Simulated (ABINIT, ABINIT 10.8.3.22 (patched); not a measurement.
# How the form of the self-energy moves the gap of InP (F-43m)

How much does the gap of InP (F-43m) depend on the approximation to the self-energy?

Program: ABINIT 10.8.3.22 (patched build). Level of theory: LDA and many-body steps on it, plane waves. Results are calculated unless marked as measured.

The database entry behind the starting cell differs from later determinations by our own check (0.1 to 0.3 % short, probably kX units), so it need not match the best structure at ambient conditions.

## Step 1: The structure

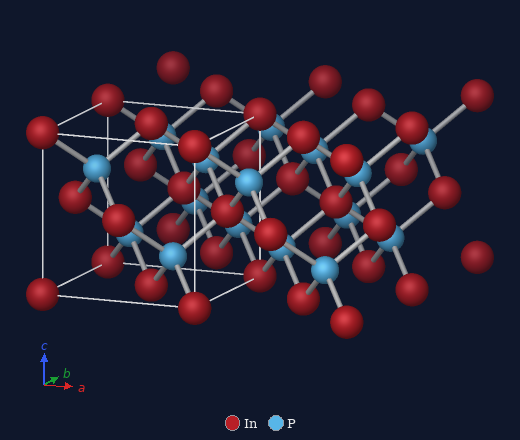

The cell as given, slightly off an axis (indium red, phosphorus blue). 2×2×1 cells are drawn. This picture shows the conventional cell, with its axes. Bonds to atoms that aren't drawn are left out. Some periodic images of atoms are drawn too.

The cell and positions come from the Crystallography Open Database and are kept as given unless a step says otherwise.

## Step 2: Empty states on the mesh, 4×4×4 mesh, 51 bands

This step: ABINIT 10.8.3.22 (patched build); DFT, LDA, plane waves, norm-conserving pseudopotentials.

The sums over transitions need many empty states on a uniform mesh; this step solves for them.

Input file run.abi:

```
acell 3*1.0 Angstrom
rprim 
  -0.000000000000 2.930500000000 2.930500000000
  2.930500000000 -0.000000000000 2.930500000000
  2.930500000000 2.930500000000 -0.000000000000
ntypat 2
znucl 49 15
natom 2
typat 1 2
xred 
  0.000000000000 0.000000000000 0.000000000000
  0.250000000000 0.250000000000 0.250000000000
pp_dirpath "pseudos"
pseudos "In.upf, P.upf"
ecut 31
ngkpt 4 4 4
nshiftk 1
shiftk 0 0 0
kptopt 1
chksymbreak 0
iscf -2
irdden 1
istwfk *1
nband 51
nbdbuf 4
tolwfr 1e-09
nstep 60
prtvol 0
indata_prefix "in"
outdata_prefix "out"
tmpdata_prefix "tmp"
```

Command:

```sh
> abinit run.abi > log
```

Numbers of over 12 decimals in the logs are rounded to 6 here.

Log:

```text
.Version 10.8.3.22 of ABINIT. v10.8.2 released Aug 2026.

 Symmetries : space group F-4 3 m (#216); Bravais cF (face-center cubic)
[... echo of the input left out ...]
== DATASET  1 ==================================================================
-   mpi_nproc: 1, omp_nthreads: -1 (-1 if OMP is not activated)

--- !DatasetInfo
iteration_state: {dtset: 1, }
dimensions: {natom: 2, nkpt: 8, mband: 51, nsppol: 1, nspinor: 1, nspden: 1, mpw: 2826, }
cutoff_energies: {ecut:  31.0, pawecutdg:  -1.0, }
[...]
1.37132    1.39591    1.39591    1.43224    1.43224    1.43224    1.45662    1.52785
   1.52785    1.52785    1.56972    1.56972    1.56972    1.58743    1.58743    1.58743
   1.63113    1.63119    1.63205
 prteigrs : prtvol=0 or 1, do not print more k-points.

== END DATASET(S) ==============================================================
================================================================================

 -outvars: echo values of variables after computation  --------
            nband          51
             nkpt           8
          spgroup         216
 [... the other variables as echoed above ...]

 Calculation completed.
```

It took 27 s on 1 MPI rank of Arm Neoverse V1, shared host; peak memory 0.07 GiB.

Numbers from this step:

```yaml
gap: 0.4833 eV
k_of_the_valence_top: 0, 0, 0
k_of_the_conduction_bottom: 0, 0, 0
least_direct_gap: 0.4833 eV
k_points_computed: 8
lowest_point_of_the_top_converged_band_above_the_valence_top: 38.78 eV
```

On this mesh the gap is 0.483 eV.

The density comes from a self-consistent run that is not shown.

## Step 3: Screening, 4×4×4 mesh, 47 bands, screening to 122.5 eV

The RPA dielectric matrix is built and inverted for each q.

This step: RPA screening on LDA, plane waves, norm-conserving pseudopotentials.

Changes to run.abi since step 2:

```diff
@@ -20,10 +20,11 @@
 chksymbreak 0
-iscf -2
-irdden 1
 istwfk *1
-nband 51
-nbdbuf 4
-tolwfr 1e-09
-nstep 60
-prtvol 0
+occopt 1
+irdwfk 1
+optdriver 3
+nband 47
+ecuteps 4.5
+inclvkb 2
+awtr 1
+symchi 1
 indata_prefix "in"
```

Command:

```sh
> abinit run.abi > log
```

Log:

```text
.Version 10.8.3.22 of ABINIT. v10.8.2 released Aug 2026.

 Symmetries : space group F-4 3 m (#216); Bravais cF (face-center cubic)
[... echo of the input left out ...]
== DATASET  1 ==================================================================
-   mpi_nproc: 1, omp_nthreads: -1 (-1 if OMP is not activated)

--- !DatasetInfo
iteration_state: {dtset: 1, }
dimensions: {natom: 2, nkpt: 8, mband: 47, nsppol: 1, nspinor: 1, nspden: 1, mpw: 2826, }
cutoff_energies: {ecut:  31.0, pawecutdg:  -1.0, }
electrons: {nelect:   1.80000000E+01, charge:   0.00000000E+00, occopt:   1.00000000E+00, tsmear:   1.00000000E-02, }

 SCREENING: Calculation of the susceptibility and dielectric matrices

 Based on a program developped by R.W. Godby, V. Olevano, G. Onida, and L. Reining.
 Incorporated in ABINIT by V. Olevano, G.-M. Rignanese, and M. Torrent.
.Using double precision arithmetic ; gwpc =  8

[... cell and pseudopotentials left out ...]
--------------------------------------------------------------------------------

 ==== K-mesh for the wavefunctions ====
 Number of points in the irreducible wedge :     8
[... list of points left out ...]
 Together with 24 symmetry operations and time-reversal symmetry
 yields    64 points in the full Brillouin Zone.

 ==== Q-mesh for the screening function ====
 Number of points in the irreducible wedge :     8
[... list of points left out ...]
 Together with 24 symmetry operations and time-reversal symmetry
 yields    64 points in the full Brillouin Zone.

 setmesh: FFT mesh size selected  =    27x   27x   27
          total number of points  =        19683

 vcoul_init : cutoff-mode = AUXILIARY_FUNCTION
 q-points for optical limit:   1
     1)      0.000010    0.000020    0.000030

- screening: taking advantage of time-reversal symmetry
- Maximum band index for partially occupied states nbvw = 9
- Remaining bands to be divided among processors   nbcw = 38
- Number of bands treated by each node ~38

 Number of electrons calculated from density =   18.0000; Expected =   18.0000
 average of density, n =  0.052993
 r_s =    1.6516
 omega_plasma =   22.2058 [eV]

 calculating chi0 at frequencies [eV] :
  1    0.000000E+00    0.000000E+00
  2    0.000000E+00    2.220578E+01

--------------------------------------------------------------------------------
  q-point number  1        q = ( 0.000000, 0.000000, 0.000000) [r.l.u.]
--------------------------------------------------------------------------------
[... chi0 elements left out ...]
 For q-point:  0.000010 0.000020 0.000030
  dielectric constant = 105.0358
  dielectric constant without local fields = 111.7082

  Average fulfillment of the sum rule on Im[epsilon] for q-point    1 :     50.74  [%]
[... wings left out ...]
  q-point number  2        q = ( 0.250000, 0.000000, 0.000000) [r.l.u.]
--------------------------------------------------------------------------------
[... chi0 elements left out ...]
  Average fulfillment of the sum rule on Im[epsilon] for q-point    2 :     73.04  [%]

 [... 6 further q-points ...]
```

Elapsed: 23 s, on 1 MPI rank; peak memory 0.2 GiB.

This step gave:

```yaml
eps_infinity_with_local_fields_on_this_mesh_along_the_program_s_q_direction: 105.0
the_same_without_local_fields: 111.7
plasma_frequency: 22.21 eV
plane_waves_in_the_screening_matrix: 169
```

Local fields lower ε∞ by 6 %. The value itself is an artefact of the mesh, where one narrow direct gap carries too much weight.

## Step 4: G0W0, Godby-Needs plasmon pole

The self-energy is evaluated for the states that the input lists, and the levels follow from it, in one-shot runs by the linearised quasiparticle equation.

This step: G0W0 on LDA, plane waves, norm-conserving pseudopotentials.

Changes to run.abi since step 3:

```diff
@@ -23,8 +23,15 @@
 irdwfk 1
-optdriver 3
+optdriver 4
 nband 47
+gwcalctyp 0
+ecutsigx 31
+symsigma 1
+nkptgw 1
+kptgw 
+  0.0000000000 0.0000000000 0.0000000000
+bdgw 
+  7 13
 ecuteps 4.5
-inclvkb 2
-awtr 1
-symchi 1
+irdscr 1
+ppmodel 1
 indata_prefix "in"
```

Command:

```sh
> abinit run.abi > log
```

Log:

```text
.Version 10.8.3.22 of ABINIT. v10.8.2 released Aug 2026.

 Symmetries : space group F-4 3 m (#216); Bravais cF (face-center cubic)
[... echo of the input left out ...]
== DATASET  1 ==================================================================
-   mpi_nproc: 1, omp_nthreads: -1 (-1 if OMP is not activated)

--- !DatasetInfo
iteration_state: {dtset: 1, }
dimensions: {natom: 2, nkpt: 8, mband: 47, nsppol: 1, nspinor: 1, nspden: 1, mpw: 2826, }
cutoff_energies: {ecut:  31.0, pawecutdg:  -1.0, }
electrons: {nelect:   1.80000000E+01, charge:   0.00000000E+00, occopt:   1.00000000E+00, tsmear:   1.00000000E-02, }

 SIGMA: Calculation of the GW corrections

 Based on a program developped by R.W. Godby, V. Olevano, G. Onida, and L. Reining.
 Incorporated in ABINIT by V. Olevano, G.-M. Rignanese, and M. Torrent.
.Using double precision arithmetic ; gwpc =  8

[... cell and pseudopotentials left out ...]
--------------------------------------------------------------------------------

 ==== K-mesh for the wavefunctions ====
 Number of points in the irreducible wedge :     8
[... list of points left out ...]
 Together with 24 symmetry operations and time-reversal symmetry
 yields    64 points in the full Brillouin Zone.

 ==== Q-mesh for screening function ====
 Number of points in the irreducible wedge :     8
[... list of points left out ...]
 Together with 24 symmetry operations and time-reversal symmetry
 yields    64 points in the full Brillouin Zone.

 vcoul_init : cutoff-mode = AUXILIARY_FUNCTION
 q-points for optical limit:   1
     1)      0.000010    0.000020    0.000030
 setmesh: FFT mesh size selected  =    40x   40x   40
          total number of points  =        64000

 Number of electrons calculated from density =   18.0000; Expected =   18.0000
 average of density, n =  0.052993
 r_s =    1.6516
 omega_plasma =   22.2058 [eV]

 === KS Band Gaps ===
  >>>> For spin  1
   Minimum direct gap =   0.4832 [eV], located at k-point      :   0.0000  0.0000  0.0000
   Fundamental gap    =   0.4832 [eV], Top of valence bands at :   0.0000  0.0000  0.0000
                                       Bottom of conduction at :   0.0000  0.0000  0.0000
 SIGMA fundamental parameters:
 PLASMON POLE MODEL  1
 number of plane-waves for SigmaX                 2741
 number of plane-waves for SigmaC and W            169
 number of plane-waves for wavefunctions          2741
 number of bands                                    47
 number of independent spin polarizations            1
 number of spinorial components                      1
 number of k-points in IBZ                           8
 number of q-points in IBZ                           8
 number of symmetry operations                      24
 number of k-points in BZ                           64
 number of q-points in BZ                           64
 number of frequencies for dSigma/dE                 9
 frequency step for dSigma/dE [eV]                0.25
 number of omega for Sigma on real axis              0
 max omega for Sigma on real axis  [eV]           0.00
 zcut for avoiding poles [eV]                     0.10

 EPSILON^-1 parameters (SCR file):
 dimension of the eps^-1 matrix on file            169
 dimension of the eps^-1 matrix used               169
 number of plane-waves for wavefunctions          2741
 number of bands                                    47
 number of q-points in IBZ                           8
 number of frequencies                               2
 number of real frequencies                          1
 number of imag frequencies                          1

 matrix elements of self-energy operator (all in [eV])

 Perturbative Calculation

--- !SelfEnergy_ee
iteration_state: {dtset: 1, }
kpoint     : [   0.000,    0.000,    0.000, ]
spin       : 1
KS_gap     :    0.483
QP_gap     :    0.947
Delta_QP_KS:    0.464
data: !SigmaeeData |
     Band     E0 <VxcDFT>   SigX SigC(E0)      Z dSigC/dE  Sig(E)    E-E0       E
        7   4.304 -12.469 -14.141   1.632   0.772  -0.295 -12.500  -0.031   4.273
        8   4.304 -12.469 -14.141   1.632   0.772  -0.295 -12.500  -0.031   4.273
        9   4.304 -12.469 -14.141   1.632   0.772  -0.295 -12.500  -0.031   4.273
       10   4.788 -11.577  -7.635  -3.391   0.785  -0.274 -11.144   0.433   5.220
       11   8.264 -10.509  -6.421  -3.655   0.790  -0.266 -10.167   0.342   8.607
       12   8.264 -10.509  -6.421  -3.655   0.790  -0.266 -10.167   0.342   8.607
       13   8.264 -10.509  -6.421  -3.655   0.790  -0.266 -10.167   0.342   8.607

== END DATASET(S) ==============================================================
================================================================================

 -outvars: echo values of variables after computation  --------
           etotal      0.0000000000E+00
            nband          47
             nkpt           8
          spgroup         216
 [... the other variables as echoed above ...]

 Calculation completed.
```

Wall time 6.5 s (1 MPI rank); peak memory 0.21 GiB.

This step gave:

* G0W0 gap on the points computed: 0.9470 eV
* starting gap on the mesh: 0.4833 eV
* k of the valence top: 0, 0, 0
* k of the conduction bottom: 0, 0, 0
* Z at the valence top: 0.772
* Z at the conduction bottom: 0.785
* least direct G0W0 gap on the computed points: 0.9470 eV

The gap on the mesh goes from 0.48 eV to 0.95 eV, a correction of +0.46 eV.

## Step 5: G0W0, Hybertsen-Louie plasmon pole

Changes to run.abi since step 4:

```diff
@@ -35,3 +35,3 @@
 irdscr 1
-ppmodel 1
+ppmodel 2
 indata_prefix "in"
```

Command:

```sh
> abinit run.abi > log
```

Log:

```text
.Version 10.8.3.22 of ABINIT. v10.8.2 released Aug 2026.

 Symmetries : space group F-4 3 m (#216); Bravais cF (face-center cubic)
[... echo of the input left out ...]
== DATASET  1 ==================================================================
-   mpi_nproc: 1, omp_nthreads: -1 (-1 if OMP is not activated)

--- !DatasetInfo
iteration_state: {dtset: 1, }
dimensions: {natom: 2, nkpt: 8, mband: 47, nsppol: 1, nspinor: 1, nspden: 1, mpw: 2826, }
cutoff_energies: {ecut:  31.0, pawecutdg:  -1.0, }
electrons: {nelect:   1.80000000E+01, charge:   0.00000000E+00, occopt:   1.00000000E+00, tsmear:   1.00000000E-02, }

 SIGMA: Calculation of the GW corrections

 Based on a program developped by R.W. Godby, V. Olevano, G. Onida, and L. Reining.
 Incorporated in ABINIT by V. Olevano, G.-M. Rignanese, and M. Torrent.
.Using double precision arithmetic ; gwpc =  8

[... cell and pseudopotentials left out ...]
--------------------------------------------------------------------------------

 ==== K-mesh for the wavefunctions ====
 Number of points in the irreducible wedge :     8
[... list of points left out ...]
 Together with 24 symmetry operations and time-reversal symmetry
 yields    64 points in the full Brillouin Zone.

 ==== Q-mesh for screening function ====
 Number of points in the irreducible wedge :     8
[... list of points left out ...]
 Together with 24 symmetry operations and time-reversal symmetry
 yields    64 points in the full Brillouin Zone.

 vcoul_init : cutoff-mode = AUXILIARY_FUNCTION
 q-points for optical limit:   1
     1)      0.000010    0.000020    0.000030
 setmesh: FFT mesh size selected  =    40x   40x   40
          total number of points  =        64000

 Number of electrons calculated from density =   18.0000; Expected =   18.0000
[...]
number of q-points in BZ                           64
 number of frequencies for dSigma/dE                 9
 frequency step for dSigma/dE [eV]                0.25
 number of omega for Sigma on real axis              0
 max omega for Sigma on real axis  [eV]           0.00
 zcut for avoiding poles [eV]                     0.10

 EPSILON^-1 parameters (SCR file):
 dimension of the eps^-1 matrix on file            169
 dimension of the eps^-1 matrix used               169
 number of plane-waves for wavefunctions          2741
 number of bands                                    47
 number of q-points in IBZ                           8
 number of frequencies                               2
 number of real frequencies                          1
 number of imag frequencies                          1

 matrix elements of self-energy operator (all in [eV])

 Perturbative Calculation

--- !SelfEnergy_ee
iteration_state: {dtset: 1, }
kpoint     : [   0.000,    0.000,    0.000, ]
spin       : 1
KS_gap     :    0.483
QP_gap     :    0.959
Delta_QP_KS:    0.476
data: !SigmaeeData |
     Band     E0 <VxcDFT>   SigX SigC(E0)      Z dSigC/dE  Sig(E)    E-E0       E
        7   4.304 -12.469 -14.141   1.352   0.825  -0.213 -12.733  -0.263   4.041
        8   4.304 -12.469 -14.141   1.352   0.825  -0.213 -12.733  -0.263   4.041
        9   4.304 -12.469 -14.141   1.352   0.825  -0.213 -12.733  -0.263   4.041
       10   4.788 -11.577  -7.635  -3.687   0.831  -0.203 -11.364   0.213   5.000
       11   8.264 -10.509  -6.421  -3.808   0.834  -0.199 -10.276   0.234   8.498
       12   8.264 -10.509  -6.421  -3.808   0.834  -0.199 -10.276   0.234   8.498
       13   8.264 -10.509  -6.421  -3.808   0.834  -0.199 -10.276   0.234   8.498

== END DATASET(S) ==============================================================
================================================================================

 -outvars: echo values of variables after computation  --------
           etotal      0.0000000000E+00
            nband          47
             nkpt           8
          spgroup         216
 [... the other variables as echoed above ...]

 Calculation completed.
```

The job ended after 7.2 s (1 MPI rank; peak memory 0.21 GiB).

Numbers from this step:

| Property | Result |
| --- | --- |
| G0W0 gap on the points computed | 0.9590 eV |
| starting gap on the mesh | 0.4833 eV |
| k of the valence top | 0, 0, 0 |
| k of the conduction bottom | 0, 0, 0 |
| Z at the valence top | 0.825 |
| Z at the conduction bottom | 0.831 |
| least direct G0W0 gap on the computed points | 0.9590 eV |

Against G0W0 in ABINIT (4×4×4 mesh, 47 bands, screening to 122.5 eV, Godby-Needs plasmon pole), the gap moves by +0.012 eV.

## Step 6: G0W0, von der Linden-Horsch plasmon pole

Changes to run.abi since step 5:

```diff
@@ -35,3 +35,3 @@
 irdscr 1
-ppmodel 2
+ppmodel 3
 indata_prefix "in"
```

Command:

```sh
> abinit run.abi > log
```

Log:

```text
.Version 10.8.3.22 of ABINIT. v10.8.2 released Aug 2026.

 Symmetries : space group F-4 3 m (#216); Bravais cF (face-center cubic)
[... echo of the input left out ...]
== DATASET  1 ==================================================================
-   mpi_nproc: 1, omp_nthreads: -1 (-1 if OMP is not activated)

--- !DatasetInfo
iteration_state: {dtset: 1, }
dimensions: {natom: 2, nkpt: 8, mband: 47, nsppol: 1, nspinor: 1, nspden: 1, mpw: 2826, }
cutoff_energies: {ecut:  31.0, pawecutdg:  -1.0, }
[...]
11   8.264 -10.509  -6.421  -3.854   0.840  -0.191 -10.313   0.197   8.461
       12   8.264 -10.509  -6.421  -3.854   0.840  -0.191 -10.313   0.197   8.461
       13   8.264 -10.509  -6.421  -3.854   0.840  -0.191 -10.313   0.197   8.461

== END DATASET(S) ==============================================================
================================================================================

 -outvars: echo values of variables after computation  --------
           etotal      0.0000000000E+00
            nband          47
             nkpt           8
          spgroup         216
 [... the other variables as echoed above ...]

 Calculation completed.
```

Elapsed: 4.1 s, on 1 MPI rank; peak memory 0.21 GiB.

Numbers from this step:

```
G0W0 gap on the points computed              : 0.9190 eV
starting gap on the mesh                     : 0.4833 eV
k of the valence top                         : 0, 0, 0
k of the conduction bottom                   : 0, 0, 0
least direct G0W0 gap on the computed points : 0.9190 eV
```

Against G0W0 in ABINIT (4×4×4 mesh, 47 bands, screening to 122.5 eV, Godby-Needs plasmon pole), the gap moves by −0.028 eV.

## Step 7: G0W0, Engel-Farid plasmon pole

Changes to run.abi since step 6:

```diff
@@ -35,3 +35,3 @@
 irdscr 1
-ppmodel 3
+ppmodel 4
 indata_prefix "in"
```

Command:

```sh
> abinit run.abi > log
```

Log:

```text
.Version 10.8.3.22 of ABINIT. v10.8.2 released Aug 2026.

 Symmetries : space group F-4 3 m (#216); Bravais cF (face-center cubic)
[... echo of the input left out ...]
== DATASET  1 ==================================================================
-   mpi_nproc: 1, omp_nthreads: -1 (-1 if OMP is not activated)

--- !DatasetInfo
iteration_state: {dtset: 1, }
dimensions: {natom: 2, nkpt: 8, mband: 47, nsppol: 1, nspinor: 1, nspden: 1, mpw: 2826, }
cutoff_energies: {ecut:  31.0, pawecutdg:  -1.0, }
[...]
11   8.264 -10.509  -6.421  -3.711   0.799  -0.251 -10.208   0.301   8.566
       12   8.264 -10.509  -6.421  -3.711   0.799  -0.251 -10.208   0.301   8.566
       13   8.264 -10.509  -6.421  -3.711   0.799  -0.251 -10.208   0.301   8.566

== END DATASET(S) ==============================================================
================================================================================

 -outvars: echo values of variables after computation  --------
           etotal      0.0000000000E+00
            nband          47
             nkpt           8
          spgroup         216
 [... the other variables as echoed above ...]

 Calculation completed.
```

Elapsed: 4 s, on 1 MPI rank; peak memory 0.21 GiB.

Numbers from this step:

```
G0W0 gap on the points computed              : 0.8790 eV
starting gap on the mesh                     : 0.4833 eV
k of the valence top                         : 0, 0, 0
k of the conduction bottom                   : 0, 0, 0
least direct G0W0 gap on the computed points : 0.8790 eV
```

Against G0W0 in ABINIT (4×4×4 mesh, 47 bands, screening to 122.5 eV, Godby-Needs plasmon pole), the gap moves by −0.068 eV.

(Part 1 of 2 ends here.)

[Paths, hosts, dates, memory and timing lines, banners, echoed tables and standing remarks are left out of the program output.]

[Logs are printed without paths, hosts, clocks, repeated set-up lines and the standing remarks that a program may print on its own settings, such as how far it seeks lower states.]

[Runs of the session that timed out or met a known fault of the program may be left out.]

[Hosts, paths, dates, database ids (printed as entryN), source tags and the programs' standing remarks are cut or masked in the printed files.]

[G0W0 gaps are taken among the corrected bands and points alone; a level outside them can change the order at an edge.]

[Where the unnamed code stands beside ABINIT at settings called matched, ABINIT's density can come from a denser mesh and the files from another edition; pairs whose starting gaps differed by over 0.03 eV were left out, so agreement reads better than it is.]
